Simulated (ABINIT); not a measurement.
# InSe (R3m): one start, several treatments of the self-energy, part 2 of 2

Wanted: the gap of InSe (R3m) under several approximations, with cost.

ABINIT 10.8.3; LDA and many-body steps on it, plane waves. Known limits of the many-body steps: not at the basis limit; exchange with frozen shells missing; mesh may overstate the screening; no spin-orbit coupling.

So far. Step 5 (G0W0, Hybertsen-Louie plasmon pole): Against G0W0 in ABINIT (4×4×4 mesh, 175 bands, screening to 122.5 eV, Godby-Needs plasmon pole), the gap moves by −0.096 eV. Step 6 (G0W0, von der Linden-Horsch plasmon pole): Against G0W0 in ABINIT (4×4×4 mesh, 175 bands, screening to 122.5 eV, Godby-Needs plasmon pole), the gap moves by −0.004 eV.

The database entry behind the starting cell differs from later determinations by our own check (c about 1.5 % long), so it need not match the best structure at ambient conditions.

## (7) G0W0, Engel-Farid plasmon pole

Level of this step: G0W0 on LDA, plane waves, norm-conserving pseudopotentials (ABINIT).

run.abi

```
acell 3*1.0 Angstrom
rprim 
  2.000000000018 1.154700538390 8.440000000000
  -2.000000000018 1.154700538390 8.440000000000
  0.000000000000 -2.309401076779 8.440000000000
ntypat 2
znucl 49 34
natom 4
typat 1 1 2 2
xred 
  0.000000000000 0.000000000000 0.000000000000
  0.111400000000 0.111400000000 0.111400000000
  0.616500000000 0.616500000000 0.616500000000
  0.828100000000 0.828100000000 0.828100000000
pp_dirpath "pseudos"
pseudos "In.upf, Se.upf"
ecut 39
ngkpt 4 4 4
nshiftk 1
shiftk 0 0 0
kptopt 1
chksymbreak 0
istwfk *1
occopt 1
irdwfk 1
optdriver 4
nband 175
gwcalctyp 0
ecutsigx 39
symsigma 1
nkptgw 2
kptgw 
  0.5000000000 0.5000000000 0.5000000000
  0.0000000000 0.0000000000 0.0000000000
bdgw 
  27 31
  28 31
ecuteps 4.5
irdscr 1
ppmodel 4
indata_prefix "in"
outdata_prefix "out"
tmpdata_prefix "tmp"
```

Started as:

```bash
$ OMP_NUM_THREADS=1 mpirun -n 8 abinit run.abi > log
```

Numbers of over 12 decimals in the logs are rounded to 6 here.

The log of the run:

```text
.Version 10.8.3 of ABINIT. v10.8.2 released Aug 2026.

 Symmetries : space group R3 m (#160); Bravais hR (rhombohedral)
[... echo of the input left out ...]
== DATASET  1 ==================================================================
-   mpi_nproc: 8, omp_nthreads: 1 (-1 if OMP is not activated)

--- !DatasetInfo
iteration_state: {dtset: 1, }
dimensions: {natom: 4, nkpt: 13, mband: 175, nsppol: 1, nspinor: 1, nspden: 1, mpw: 9219, }
cutoff_energies: {ecut:  39.0, pawecutdg:  -1.0, }
[...]
Band     E0 <VxcDFT>   SigX SigC(E0)      Z dSigC/dE  Sig(E)    E-E0       E
[...]
30   5.189 -13.286 -10.024  -3.385   0.793  -0.262 -13.383  -0.097   5.093
       31   5.540 -11.375  -7.625  -3.771   0.807  -0.240 -11.392  -0.017   5.523

== END DATASET(S) ==============================================================
================================================================================

 -outvars: echo values of variables after computation  --------
           etotal      0.0000000000E+00
            nband         175
             nkpt          13
          spgroup         160
 [... the other variables as echoed above ...]

 Calculation completed.
```

Run time: 51 s. Hardware: 8 MPI ranks of Arm Neoverse N1, shared host; peak memory 12 GiB; 6.8 min of CPU time.

Numbers from this step:

| Item | Value |
| --- | --- |
| G0W0 gap on the points computed | 0.9090 eV |
| starting gap on the mesh | 0.2084 eV |
| k of the valence top | 0.5, 0.5, 0.5 |
| k of the conduction bottom | 0.5, 0.5, 0.5 |
| least direct G0W0 gap on the computed points | 0.9090 eV |

Against G0W0 in ABINIT (4×4×4 mesh, 175 bands, screening to 122.5 eV, Godby-Needs plasmon pole), the gap moves by −0.088 eV.

## (8) One-shot Hartree-Fock

This step: one-shot Hartree-Fock on LDA, plane waves, norm-conserving pseudopotentials.

Edit run.abi of step 7 so:

```diff
@@ -26,4 +26,4 @@
 optdriver 4
-nband 175
-gwcalctyp 0
+nband 33
+gwcalctyp 5
 ecutsigx 39
@@ -37,5 +37,4 @@
   28 31
-ecuteps 4.5
-irdscr 1
-ppmodel 4
+ixc_sigma 40
+fftgw 31
 indata_prefix "in"
```

The log of the run:

```text
.Version 10.8.3 of ABINIT. v10.8.2 released Aug 2026.

 Symmetries : space group R3 m (#160); Bravais hR (rhombohedral)
[... echo of the input left out ...]
== DATASET  1 ==================================================================
-   mpi_nproc: 8, omp_nthreads: 1 (-1 if OMP is not activated)

--- !DatasetInfo
iteration_state: {dtset: 1, }
dimensions: {natom: 4, nkpt: 13, mband: 33, nsppol: 1, nspinor: 1, nspden: 1, mpw: 9219, }
cutoff_energies: {ecut:  39.0, pawecutdg:  -1.0, }
[...]
Band     E0 <VxcDFT>   SigX SigC(E0)      Z dSigC/dE  Sig(E)    E-E0       E
[...]
30   5.189 -13.286 -10.024   0.000   1.000   0.000 -10.024   3.263   8.452
       31   5.540 -11.375  -7.625   0.000   1.000   0.000  -7.625   3.750   9.290

== END DATASET(S) ==============================================================
================================================================================

 -outvars: echo values of variables after computation  --------
           etotal      0.0000000000E+00
            nband          33
             nkpt          13
          spgroup         160
 [... the other variables as echoed above ...]

 Calculation completed.
```

Elapsed: 32 s, on 8 MPI ranks; peak memory 9.6 GiB.

Numbers from this step:

| Property | Result |
| --- | --- |
| quasiparticle gap on the points computed | 5.188 eV |
| starting gap on the mesh | 0.2084 eV |
| k of the valence top | 0.5, 0.5, 0.5 |
| k of the conduction bottom | 0.5, 0.5, 0.5 |
| least direct quasiparticle gap on the computed points | 5.188 eV |

Against G0W0 in ABINIT (4×4×4 mesh, 175 bands, screening to 122.5 eV, Godby-Needs plasmon pole), the gap moves by +4.191 eV.

## (9) The runs together

Times are wall times on 8 MPI ranks of Arm Neoverse N1, shared host, good to a factor of about two. A run's time includes the screening step that it read.

| run | mesh | bands | screening cutoff (eV) | DFT gap (eV) | gap on the mesh (eV) | direct (eV) | ε∞ used | time |
| --- | --- | --- | --- | --- | --- | --- | --- | --- |
| G0W0, Godby-Needs plasmon pole | 4×4×4 | 175 | 122.5 | 0.208 | 0.997 | 0.997 | 67.17 | 39 min |
| G0W0, Hybertsen-Louie plasmon pole | 4×4×4 | 175 | 122.5 | 0.208 | 0.901 | 0.901 | 67.17 | 39 min |
| G0W0, von der Linden-Horsch plasmon pole | 4×4×4 | 175 | 122.5 | 0.208 | 0.993 | 0.993 | 67.17 | 38 min |
| G0W0, Engel-Farid plasmon pole | 4×4×4 | 175 | 122.5 | 0.208 | 0.909 | 0.909 | 67.17 | 38 min |
| one-shot Hartree-Fock | 4×4×4 | - | - | 0.208 | 5.188 | 5.188 | - | 32 s |

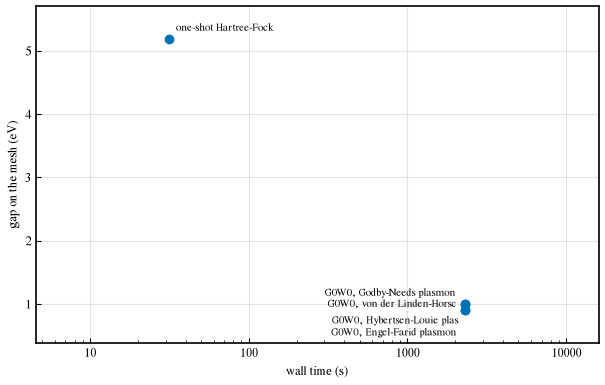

Result against wall time.

## (10) Results

```yaml
g0w0_godby_needs_plasmon_pole: 0.997 eV
g0w0_hybertsen_louie_plasmon_pole: 0.901 eV
g0w0_von_der_linden_horsch_plasmon_pole: 0.993 eV
g0w0_engel_farid_plasmon_pole: 0.909 eV
one_shot_hartree_fock: 5.188 eV
known_limits: not at the basis limit; exchange with frozen shells missing; mesh may overstate the screening; no spin-orbit coupling
```

In words: G0W0, Hybertsen-Louie plasmon pole: −0.096 eV against G0W0, Godby-Needs plasmon pole. G0W0, von der Linden-Horsch plasmon pole: −0.004 eV against G0W0, Godby-Needs plasmon pole. G0W0, Engel-Farid plasmon pole: −0.088 eV against G0W0, Godby-Needs plasmon pole. One-shot Hartree-Fock: +4.191 eV against G0W0, Godby-Needs plasmon pole. Bare exchange alone opens the gap to 5.19 eV; against G0W0, correlation takes back 4.19 eV. Bands and cutoff are finite, so the gap is not at the basis limit. The miss can reach some tenths of an eV and take either sign; the mesh is an error of its own. In the G0W0 runs levels were corrected at 2 k points alone, so a gap called «on the mesh» is the least over those, and an edge elsewhere would be missed. The norm-conserving file of at least one element keeps a d shell over frozen s and p shells of the same row. Exchange with those shells is missing from the self-energy, an error of 0.3 to 0.9 eV in cases checked, whose sign depends on which edge lies on those atoms. For the LDA start: The RPA ε∞ on this mesh reaches over 25; with a narrow direct gap a coarse mesh can overstate it, and the correction is then too small. The many-body steps are scalar-relativistic: spin-orbit coupling is not in them.

[Paths, hosts, dates, memory and timing lines, banners, echoed tables and standing remarks are left out of the program output.]

[Logs are printed without paths, hosts, clocks, repeated set-up lines and the standing remarks that a program may print on its own settings, such as how far it seeks lower states.]

[Runs of the session that timed out or met a known fault of the program may be left out.]

[Hosts, paths, dates, database ids (printed as entryN), source tags and the programs' standing remarks are cut or masked in the printed files.]

[G0W0 gaps are taken among the corrected bands and points alone; a level outside them can change the order at an edge.]

[Where the unnamed code stands beside ABINIT at settings called matched, ABINIT's density can come from a denser mesh and the files from another edition; pairs whose starting gaps differed by over 0.03 eV were left out, so agreement reads better than it is.]
